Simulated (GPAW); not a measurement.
# BeS: what the settings do to the optical spectrum

Aim: to see which settings the spectrum of BeS depends on, and what each costs. The cell comes from an older database entry, whose edges can differ from later determinations, mostly by under a per cent.

Calculated with GPAW 26.7.0; DFT, PBE, plane-wave PAW (GPAW data sets), scalar-relativistic, RPA, optical limit.

The database entry behind the starting cell differs from later determinations by our own check (0.1 to 0.3 % short, probably kX units), so it need not match the best structure at ambient conditions.

## (1) The starting structure

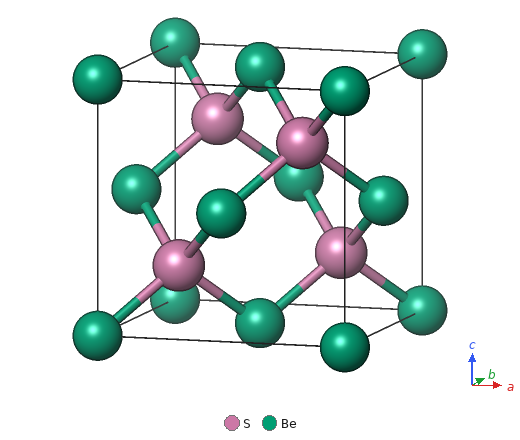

The starting structure, seen slightly off an axis (sulfur pink, beryllium teal). This picture shows the conventional cell, with its axes. Bonds to atoms that aren't drawn are left out. Some periodic images of atoms are drawn too.

Coordinates:

```cif
data_structure
_symmetry_space_group_name_H-M 'F-43m'
_symmetry_Int_Tables_number 216
_cell_length_a 4.8500
_cell_length_b 4.8500
_cell_length_c 4.8500
_cell_angle_alpha 90.000
_cell_angle_beta 90.000
_cell_angle_gamma 90.000
_cell_volume 114.08
loop_
_atom_site_label
_atom_site_type_symbol
_atom_site_symmetry_multiplicity
_atom_site_Wyckoff_symbol
_atom_site_fract_x
_atom_site_fract_y
_atom_site_fract_z
_atom_site_occupancy
S1 S 4 c 0.25000 0.25000 0.25000 1
Be1 Be 4 a 0.00000 0.00000 0.00000 1
```

## (2) Bands for the response

At the fixed density, many empty bands are solved on the mesh of the response, since the spectrum sums over them.

This step: DFT, PBE, plane-wave PAW (GPAW data sets), scalar-relativistic, bands at fixed density (GPAW 26.7.0).

Contents of nscf.py:

```python
from ase.dft.bandgap import bandgap
from gpaw import GPAW, FermiDirac

calc = GPAW('gs.gpw').fixed_density(kpts={'size': (12, 12, 12), 'gamma': True}, nbands=34, convergence={'bands': 28},
                                    occupations=FermiDirac(0.001), txt='nscf.txt')
print('gap (eV)', bandgap(calc, output=None)[0])
print('direct gap (eV)', bandgap(calc, direct=True, output=None)[0])
print('top band over the Fermi level (eV)', min(calc.get_eigenvalues(kpt=k)[27] for k in range(len(calc.get_ibz_k_points()))) - calc.get_fermi_level())
calc.write('full.gpw', mode='all')
```

The run is started by

```bash
$ OMP_NUM_THREADS=1 python nscf.py
```

Numbers of over 12 decimals in the logs are rounded to 6 here.

The program printed:

```text
Diagonalizing LCAO Hamiltonian
Converting LCAO to pw mode
convergence criteria:
- Maximum integral of absolute [eigenst]ate change: 4e-08 eV^2 / valence electron
maximum number of iterations: 150

SCF iterations
|iter     |      energy | eigst |  dens |
|iter:   1||             | +3.66 |       |
|iter:   2||             | +2.00 |       |
|iter:   3||             | +0.01 |       |
[...]
|iter:   9||             | -6.53 |       |
|iter:  10||             | -7.11 |       |
|iter:  11||             | -7.56c|       |
SCF steps: 11
  __  _  _
 | _ |_)|_||  |
 |__||  | ||/\| - 26.7.0

Versions:
  Python: 3.12.14
  ASE:    3.29.0
  Numpy:  2.5.5
  Scipy:  1.18.1
  Libxc:  7.0.0

Input parameters:
  mode=PW(ecut=500.0),
  convergence={'bands': 28},
  gpts=array([18, 18, 18]),
  kpts=MonkhorstPack(size=(12, 12, 12), gamma=True),
  maxiter=150,
  nbands=34,
  occupations=Occupations(name='fermi-dirac', width=0.001, fixmagmom=False),
  parallel={},
  xc=XC(name='PBE')

--- standard output ---
gap (eV) 3.103316
direct gap (eV) 5.644377
top band over the Fermi level (eV) 39.070479
```

The job ended after 60 s (1 thread of Intel Xeon at 2.50GHz (Skylake/Cascade Lake), shared host; peak memory 0.17 GiB).

Read-outs, printed or worked out from the files:

* gap on the k-mesh: 3.103 eV
* direct gap on the mesh: 5.644 eV

## (3) Dielectric function, RPA

Transitions between filled and empty bands, summed over the zone, give the optical response, so mesh, band count and broadening shape it.

The induced potential is part of this response.

This step: DFT, PBE, plane-wave PAW (GPAW data sets), scalar-relativistic, RPA, optical limit (GPAW 26.7.0).

Contents of df.py:

```python
from gpaw.response.df import DielectricFunction

df = DielectricFunction('full.gpw', frequencies={'type': 'nonlinear', 'domega0': 0.03, 'omega2': 8},
                        ecut=50,
                        eta=0.15,
                        nbands=28,
                        txt='df.txt')
for direction in ['x']:
    df.get_dielectric_function(xc='RPA', direction=direction, filename=f'df_{direction}.csv')
```

The run is started by

```bash
$ OMP_NUM_THREADS=1 python df.py
```

The program printed:

```text
Using integrator: PointIntegrator
NonLinearFrequencyDescriptor(from 0.000 to 64.253 eV, 496 points)
Nonperiodic BCs:  [False False False]
Using integrator: PointIntegrator
NonLinearFrequencyDescriptor(from 0.000 to 64.253 eV, 496 points)
Nonperiodic BCs:  [False False False]

Calculating chi0 body with:
    Ground state adapter containing:
    Number of spins: 1
    Number of kpoints: 1728
    Number of irreducible kpoints: 72
    Number of completely occupied states: 4
    Number of partially occupied states: 4

    Linear response parametrization:
    q_c: [0.0, 0.0, 0.0]
[...]
Calculating chi0 optical extensions with:
    Ground state adapter containing:
    Number of spins: 1
    Number of kpoints: 1728
    Number of irreducible kpoints: 72
    Number of completely occupied states: 4
    Number of partially occupied states: 4

    Linear response parametrization:
    Number of frequency points: 496
    Planewave cutoff: 50.0
    Number of bands: 28
    Number of planewaves: 15
    Broadening (eta): 0.15
Integrating chi0 head and wings.

Symmetries of q_c:
    Direct symmetries (Uq -> q): 24
    Indirect symmetries (TUq -> q): 24
In total 48 allowed symmetries.

72 groups of equivalent kpoints. 95.833333% reduction.

Integral kind: spectral function wings
```

Run time: 12 s. Hardware: 1 thread; peak memory 0.18 GiB.

This step gave:

* electronic dielectric constant ε∞, mean over x, y and z (by symmetry where fewer were run): 4.955
* main peak of Im epsilon, first axis: 6.914 eV

Values under the direct gap are tails of Lorentzian lines. Im ε, E ∥ x against photon energy; read off at these points:

```tsv
photon energy (eV)	Im ε, E ∥ x
0	0
1	0.0209
2	0.0475
3	0.0903
4	0.181
5	0.509
6	6.44
7	14.2
8	8.34
9	5.02
10	4.47
11	1.87
12	2.47
13	1.55
```

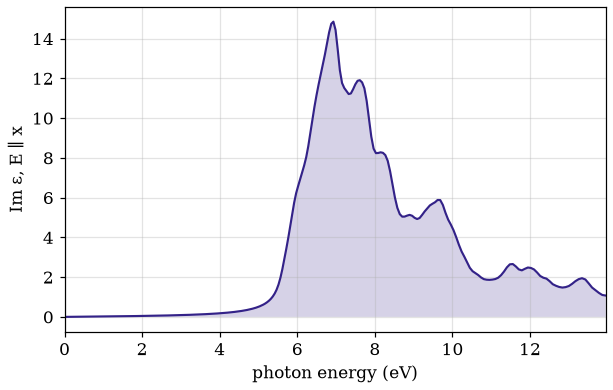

Im ε, E ∥ x against photon energy.

The Im ε, E ∥ x has its highest peak at 6.93 eV. 

## (4) Scissors of 0.4 eV

The gap is opened by hand; the transitions move up and the static response falls.

df.py, as its differences from that of step 3:

```diff
@@ -6,2 +6,3 @@
                         nbands=28,
+                        eshift=0.4,
                         txt='df.txt')
```

The run is started by

```bash
$ OMP_NUM_THREADS=1 python df.py
```

The program printed:

```text
Using integrator: PointIntegrator
NonLinearFrequencyDescriptor(from 0.000 to 64.253 eV, 496 points)
Nonperiodic BCs:  [False False False]
Using integrator: PointIntegrator
NonLinearFrequencyDescriptor(from 0.000 to 64.253 eV, 496 points)
Nonperiodic BCs:  [False False False]

Calculating chi0 body with:
    Ground state adapter containing:
    Number of spins: 1
    Number of kpoints: 1728
    Number of irreducible kpoints: 72
    Number of completely occupied states: 4
    Number of partially occupied states: 4

    Linear response parametrization:
    q_c: [0.0, 0.0, 0.0]
[...]
Calculating chi0 optical extensions with:
    Ground state adapter containing:
    Number of spins: 1
    Number of kpoints: 1728
    Number of irreducible kpoints: 72
    Number of completely occupied states: 4
    Number of partially occupied states: 4

    Linear response parametrization:
    Number of frequency points: 496
    Planewave cutoff: 50.0
    Number of bands: 28
    Number of planewaves: 15
    Broadening (eta): 0.15
Integrating chi0 head and wings.

Symmetries of q_c:
    Direct symmetries (Uq -> q): 24
    Indirect symmetries (TUq -> q): 24
In total 48 allowed symmetries.

72 groups of equivalent kpoints. 95.833333% reduction.

Integral kind: spectral function wings
```

Run time: 9.6 s. Hardware: 1 thread; peak memory 0.18 GiB.

Read-outs, printed or worked out from the files:

| Item | Value |
| --- | --- |
| electronic dielectric constant ε∞, mean over x, y and z (by symmetry where fewer were run) | 4.773 |
| main peak of Im epsilon, first axis | 7.313 eV |

The runs together. Table of Im ε by photon energy; read off at these points:

```tsv
photon energy (eV)	base run	scissors of 0.4 eV
0.0	0	0
1.0	0.0209	0.0178
2.0	0.0475	0.0397
3.0	0.0903	0.0731
4.0	0.181	0.137
5.0	0.509	0.313
6.0	6.44	2.28
7.0	14.2	12.2
7.3	11.3	14.8
8.0	8.34	11.9
9.0	5.02	5.40
10.0	4.47	5.86
11.0	1.87	2.21
12.0	2.47	2.60
13.0	1.55	1.63
```

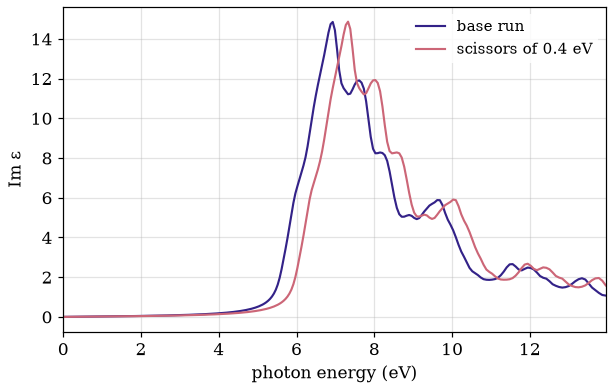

Im ε against photon energy.

ε∞ goes from 4.95 to 4.77 and the main peak goes from 6.91 to 7.31 eV, at about the same cost with the bands' step included (this step alone took 9.6 s, against 12 s).

The Im ε (base run) has its highest peak at 6.93 eV. 

## (5) Scissors of 0.8 eV

A scissors shift moves all empty bands up rigidly, as a cheap stand-in for the quasiparticle correction.

df.py, as its differences from that of step 4:

```diff
@@ -6,3 +6,3 @@
                         nbands=28,
-                        eshift=0.4,
+                        eshift=0.8,
                         txt='df.txt')
```

The run is started by

```bash
$ OMP_NUM_THREADS=1 python df.py
```

The program printed:

```text
Using integrator: PointIntegrator
NonLinearFrequencyDescriptor(from 0.000 to 64.253 eV, 496 points)
Nonperiodic BCs:  [False False False]
Using integrator: PointIntegrator
NonLinearFrequencyDescriptor(from 0.000 to 64.253 eV, 496 points)
Nonperiodic BCs:  [False False False]

Calculating chi0 body with:
    Ground state adapter containing:
    Number of spins: 1
    Number of kpoints: 1728
    Number of irreducible kpoints: 72
    Number of completely occupied states: 4
    Number of partially occupied states: 4

    Linear response parametrization:
    q_c: [0.0, 0.0, 0.0]
[...]
Calculating chi0 optical extensions with:
    Ground state adapter containing:
    Number of spins: 1
    Number of kpoints: 1728
    Number of irreducible kpoints: 72
    Number of completely occupied states: 4
    Number of partially occupied states: 4

    Linear response parametrization:
    Number of frequency points: 496
    Planewave cutoff: 50.0
    Number of bands: 28
    Number of planewaves: 15
    Broadening (eta): 0.15
Integrating chi0 head and wings.

Symmetries of q_c:
    Direct symmetries (Uq -> q): 24
    Indirect symmetries (TUq -> q): 24
In total 48 allowed symmetries.

72 groups of equivalent kpoints. 95.833333% reduction.

Integral kind: spectral function wings
```

The job ended after 12 s (1 thread; peak memory 0.18 GiB).

This step gave:

```
electronic dielectric constant ε∞, mean over x, y and z (by symmetry where fewer were run) : 4.607
main peak of Im epsilon, first axis                                                        : 7.713 eV
```

The runs together. Im ε against photon energy; read off at these points:

```tsv
photon energy (eV)	base run	scissors of 0.8 eV
0.0	0	0
1.0	0.0209	0.0152
2.0	0.0475	0.0336
3.0	0.0903	0.0602
4.0	0.181	0.107
5.0	0.509	0.217
6.0	6.44	0.714
7.0	14.2	7.83
7.7	11.6	14.8
8.0	8.34	11.6
9.0	5.02	8.29
10.0	4.47	5.12
11.0	1.87	3.50
12.0	2.47	2.04
13.0	1.55	2.22
```

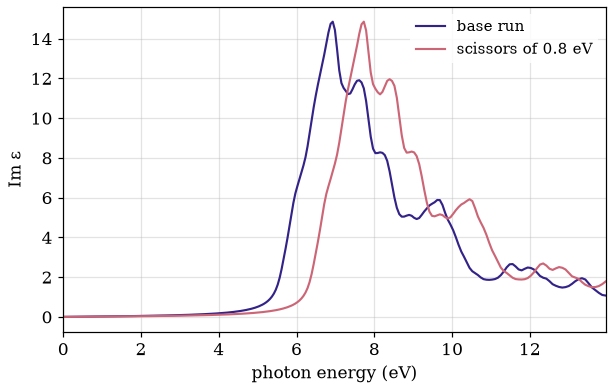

Im ε, plotted against photon energy.

ε∞ goes from 4.95 to 4.61 and the main peak goes from 6.91 to 7.71 eV, at about the same cost with the bands' step included (this step alone took 12 s, against 12 s).

The Im ε (base run) has its highest peak at 6.93 eV. 

## (6) Scissors of 1.2 eV

df.py, as its differences from that of step 5:

```diff
@@ -6,3 +6,3 @@
                         nbands=28,
-                        eshift=0.8,
+                        eshift=1.2,
                         txt='df.txt')
```

The run is started by

```bash
$ OMP_NUM_THREADS=1 python df.py
```

The program printed:

```text
Using integrator: PointIntegrator
NonLinearFrequencyDescriptor(from 0.000 to 64.253 eV, 496 points)
Nonperiodic BCs:  [False False False]
Using integrator: PointIntegrator
NonLinearFrequencyDescriptor(from 0.000 to 64.253 eV, 496 points)
Nonperiodic BCs:  [False False False]

Calculating chi0 body with:
    Ground state adapter containing:
    Number of spins: 1
    Number of kpoints: 1728
    Number of irreducible kpoints: 72
    Number of completely occupied states: 4
    Number of partially occupied states: 4

    Linear response parametrization:
    q_c: [0.0, 0.0, 0.0]
[...]
Calculating chi0 optical extensions with:
    Ground state adapter containing:
    Number of spins: 1
    Number of kpoints: 1728
    Number of irreducible kpoints: 72
    Number of completely occupied states: 4
    Number of partially occupied states: 4

    Linear response parametrization:
    Number of frequency points: 496
    Planewave cutoff: 50.0
    Number of bands: 28
    Number of planewaves: 15
    Broadening (eta): 0.15
Integrating chi0 head and wings.

Symmetries of q_c:
    Direct symmetries (Uq -> q): 24
    Indirect symmetries (TUq -> q): 24
In total 48 allowed symmetries.

72 groups of equivalent kpoints. 95.833333% reduction.

Integral kind: spectral function wings
```

The job ended after 10 s (1 thread; peak memory 0.18 GiB).

This step gave:

| Item | Value |
| --- | --- |
| electronic dielectric constant ε∞, mean over x, y and z (by symmetry where fewer were run) | 4.457 |
| main peak of Im epsilon, first axis | 8.111 eV |

The runs together. Im ε against photon energy; read off at these points:

```tsv
photon energy (eV)	base run	scissors of 1.2 eV
0	0	0
1	0.0209	0.0131
2	0.0475	0.0287
3	0.0903	0.0504
4	0.181	0.0865
5	0.509	0.161
6	6.44	0.395
7	14.2	4.37
8	8.34	14.1
9	5.02	10.7
10	4.47	5.11
11	1.87	5.40
12	2.47	1.94
13	1.55	2.38
```

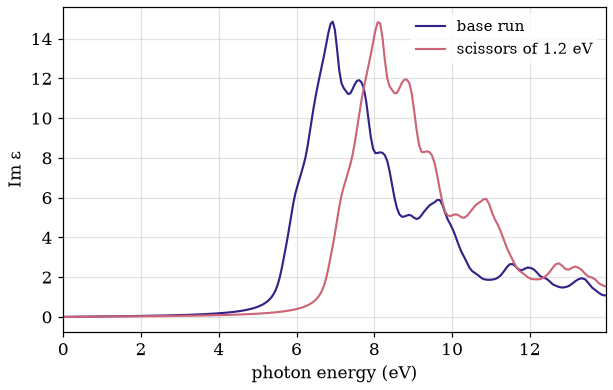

Im ε against photon energy.

ε∞ goes from 4.95 to 4.46 and the main peak goes from 6.91 to 8.11 eV, at about the same cost with the bands' step included (this step alone took 10 s, against 12 s).

The Im ε (base run) has its highest peak at 6.93 eV. 

## (7) Scissors of 1.6 eV

df.py, as its differences from that of step 6:

```diff
@@ -6,3 +6,3 @@
                         nbands=28,
-                        eshift=1.2,
+                        eshift=1.6,
                         txt='df.txt')
```

The run is started by

```bash
$ OMP_NUM_THREADS=1 python df.py
```

The program printed:

```text
Using integrator: PointIntegrator
NonLinearFrequencyDescriptor(from 0.000 to 64.253 eV, 496 points)
Nonperiodic BCs:  [False False False]
Using integrator: PointIntegrator
NonLinearFrequencyDescriptor(from 0.000 to 64.253 eV, 496 points)
Nonperiodic BCs:  [False False False]

Calculating chi0 body with:
    Ground state adapter containing:
    Number of spins: 1
    Number of kpoints: 1728
    Number of irreducible kpoints: 72
    Number of completely occupied states: 4
    Number of partially occupied states: 4

    Linear response parametrization:
    q_c: [0.0, 0.0, 0.0]
[...]
Calculating chi0 optical extensions with:
    Ground state adapter containing:
    Number of spins: 1
    Number of kpoints: 1728
    Number of irreducible kpoints: 72
    Number of completely occupied states: 4
    Number of partially occupied states: 4

    Linear response parametrization:
    Number of frequency points: 496
    Planewave cutoff: 50.0
    Number of bands: 28
    Number of planewaves: 15
    Broadening (eta): 0.15
Integrating chi0 head and wings.

Symmetries of q_c:
    Direct symmetries (Uq -> q): 24
    Indirect symmetries (TUq -> q): 24
In total 48 allowed symmetries.

72 groups of equivalent kpoints. 95.833333% reduction.

Integral kind: spectral function wings
```

Run time: 8.5 s. Hardware: 1 thread; peak memory 0.18 GiB.

This step gave:

* electronic dielectric constant ε∞, mean over x, y and z (by symmetry where fewer were run): 4.319
* main peak of Im epsilon, first axis: 8.510 eV

The runs together. Im ε against photon energy; read off at these points:

```tsv
photon energy (eV)	base run	scissors of 1.6 eV
0.0	0	0
1.0	0.0209	0.0114
2.0	0.0475	0.0248
3.0	0.0903	0.0428
4.0	0.181	0.0711
5.0	0.509	0.125
6.0	6.44	0.262
7.0	14.2	1.14
8.0	8.34	10.1
8.5	6.17	14.8
9.0	5.02	11.4
10.0	4.47	7.28
11.0	1.87	5.62
12.0	2.47	2.71
13.0	1.55	2.52
```

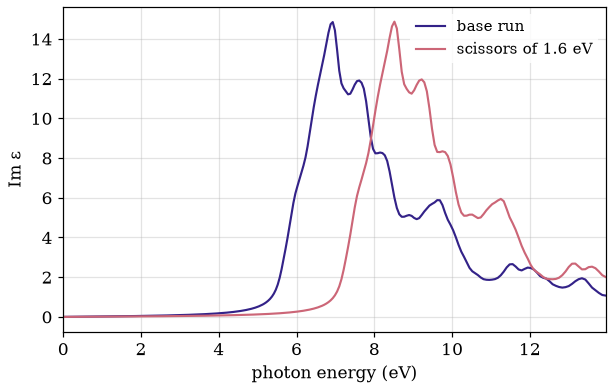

Im ε, plotted against photon energy.

ε∞ goes from 4.95 to 4.32 and the main peak goes from 6.91 to 8.51 eV, at about the same cost with the bands' step included (this step alone took 8.5 s, against 12 s).

The Im ε (base run) has its highest peak at 6.93 eV. 

## (8) Scissors of 2 eV

df.py, as its differences from that of step 7:

```diff
@@ -6,3 +6,3 @@
                         nbands=28,
-                        eshift=1.6,
+                        eshift=2.0,
                         txt='df.txt')
```

The run is started by

```bash
$ OMP_NUM_THREADS=1 python df.py
```

The program printed:

```text
Using integrator: PointIntegrator
NonLinearFrequencyDescriptor(from 0.000 to 64.253 eV, 496 points)
Nonperiodic BCs:  [False False False]
Using integrator: PointIntegrator
NonLinearFrequencyDescriptor(from 0.000 to 64.253 eV, 496 points)
Nonperiodic BCs:  [False False False]

Calculating chi0 body with:
    Ground state adapter containing:
    Number of spins: 1
    Number of kpoints: 1728
    Number of irreducible kpoints: 72
    Number of completely occupied states: 4
    Number of partially occupied states: 4

    Linear response parametrization:
    q_c: [0.0, 0.0, 0.0]
[...]
Calculating chi0 optical extensions with:
    Ground state adapter containing:
    Number of spins: 1
    Number of kpoints: 1728
    Number of irreducible kpoints: 72
    Number of completely occupied states: 4
    Number of partially occupied states: 4

    Linear response parametrization:
    Number of frequency points: 496
    Planewave cutoff: 50.0
    Number of bands: 28
    Number of planewaves: 15
    Broadening (eta): 0.15
Integrating chi0 head and wings.

Symmetries of q_c:
    Direct symmetries (Uq -> q): 24
    Indirect symmetries (TUq -> q): 24
In total 48 allowed symmetries.

72 groups of equivalent kpoints. 95.833333% reduction.

Integral kind: spectral function wings
```

Wall time 12 s (1 thread); peak memory 0.18 GiB.

This step gave:

* electronic dielectric constant ε∞, mean over x, y and z (by symmetry where fewer were run): 4.192
* main peak of Im epsilon, first axis: 8.911 eV

The runs together. Table of Im ε by photon energy; read off at these points:

```tsv
photon energy (eV)	base run	scissors of 2 eV
0	0	0
1	0.0209	0.0100
2	0.0475	0.0215
3	0.0903	0.0367
4	0.181	0.0595
5	0.509	0.0998
6	6.44	0.189
7	14.2	0.517
8	8.34	6.44
9	5.02	14.1
10	4.47	8.42
11	1.87	5.08
12	2.47	4.54
13	1.55	1.91
```

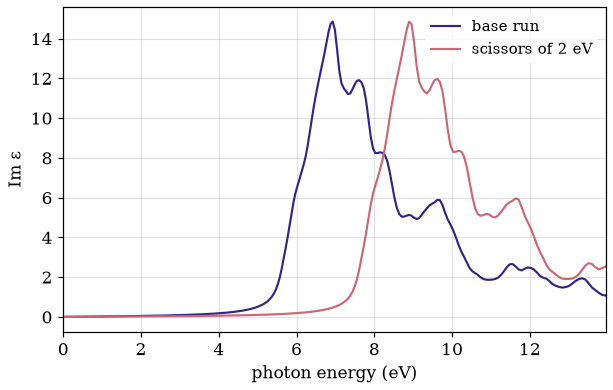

Im ε, plotted against photon energy.

ε∞ goes from 4.95 to 4.19 and the main peak goes from 6.91 to 8.91 eV, at about the same cost with the bands' step included (this step alone took 12 s, against 12 s).

The Im ε (base run) has its highest peak at 6.93 eV. 

## (9) Cost and result

Times include the step that made the bands; memory is that of the last step alone.

Times are for 1 thread of Intel Xeon at 2.50GHz (Skylake/Cascade Lake), shared host. The series side by side:

```tsv
no.	run	electronic dielectric constant ε∞, mean over x, y and z (by symmetry where fewer were run)	main peak of Im epsilon, first axis (eV)	time	memory (GiB)
1	dielectric function, RPA	4.955	6.914	72 s	0.18
2	scissors of 0.4 eV	4.773	7.313	69 s	0.18
3	scissors of 0.8 eV	4.607	7.713	72 s	0.18
4	scissors of 1.2 eV	4.457	8.111	70 s	0.18
5	scissors of 1.6 eV	4.319	8.510	68 s	0.18
6	scissors of 2 eV	4.192	8.911	72 s	0.18
```

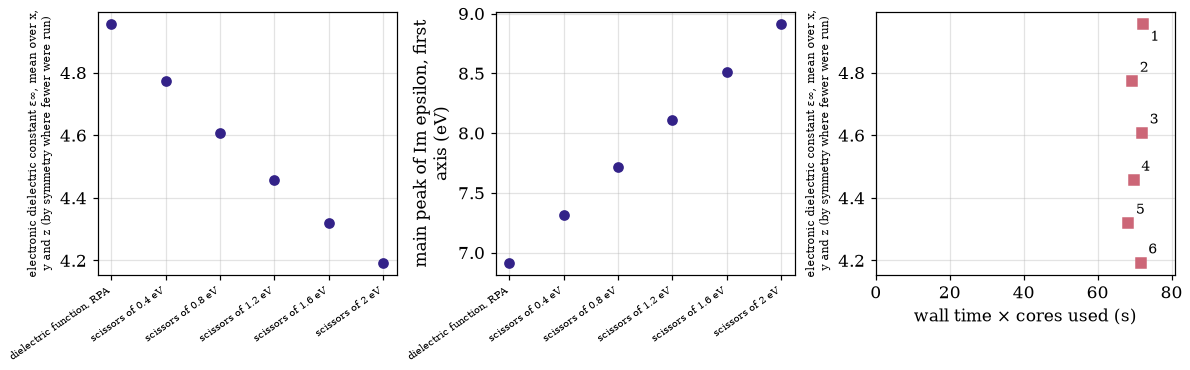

The series as plots; the last panel sets the first result against cost, with the runs numbered as in the table.

## (10) What came out

| Property | Result |
| --- | --- |
| electronic dielectric constant ε∞, mean over x, y and z (by symmetry where fewer were run) (RPA) | 4.95 |
| main peak of Im epsilon, first axis | 6.91 eV |

ε∞ moves most in “scissors of 2 eV” (-15 %), “scissors of 1.6 eV” (-13 %) and “scissors of 1.2 eV” (-10 %). On the mesh the gap is 3.10 eV and the least direct gap 5.64 eV, so on this mesh the band edges lie at different points. Across the runs of step 9 the electronic dielectric constant ε∞, mean over x, y and z (by symmetry where fewer were run) runs from 4.19 (scissors of 2 eV) to 4.95 (dielectric function, RPA). Excitons and phonon-assisted transitions are missing; PBE gaps are as a rule too small, which pulls the onset down and ε∞ up. The sum runs over mesh points, so small or evenly spaced maxima can still be ripples of the mesh.

[Machine, clock and banner lines and Python warnings are left out of the logs.]

[Logs are printed without paths, hosts, clocks, repeated set-up lines and the standing remarks that a program may print on its own settings, such as how far it seeks lower states.]

[Hosts, paths, dates, database ids (printed as entryN), source tags and the programs' standing remarks are cut or masked in the printed files.]
